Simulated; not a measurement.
# SrTiO₃: the dielectric function

Tausonite (SrTiO₃) in the cubic space group Pm3̄m, a = 3.905 Å. The response was computed with PBE, from independent transitions between the bands, on a mesh of 8 × 8 × 8 k-points with the bands interpolated in between, with Gaussian lines of 0.17 eV full width.

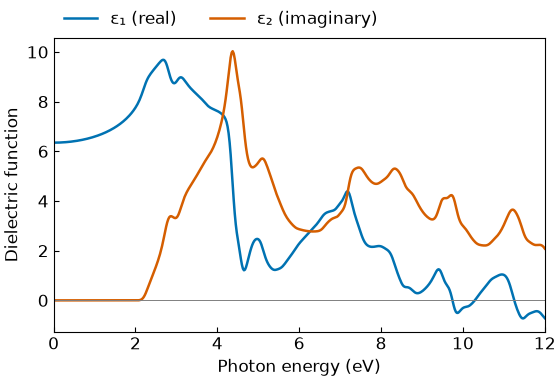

With the ions held still, the dielectric constant at zero frequency is 6.35; its root, 2.52, is the refractive index between the lattice vibrations and the gap. ε₂ is largest at 4.4 eV, where it reaches 10.0, with further clear peaks at 7.5, 8.3 and 9.7 eV. ε₁ first turns negative at 9.7 eV. The smallest vertical gap is 2.23 eV; what little ε₂ shows below it comes from the line width.

The attraction between electron and hole is left out; it would move strength to lower energies. Local fields are left out too. The smallest gap of all, 1.89 eV, is indirect; the weak absorption that sets in there needs phonons and is missing here. PBE as a rule gives too small gaps, so direct absorption probably starts at a higher energy in the real crystal.

Run time: 6.7 s on 4 threads of AMD EPYC 9B45 (Zen 5), shared host (SCF, optical response and bands, PBE, SrTiO3, 5 atoms, k-mesh 6×6×6, cutoff 420 eV, dense mesh 8×8×8).
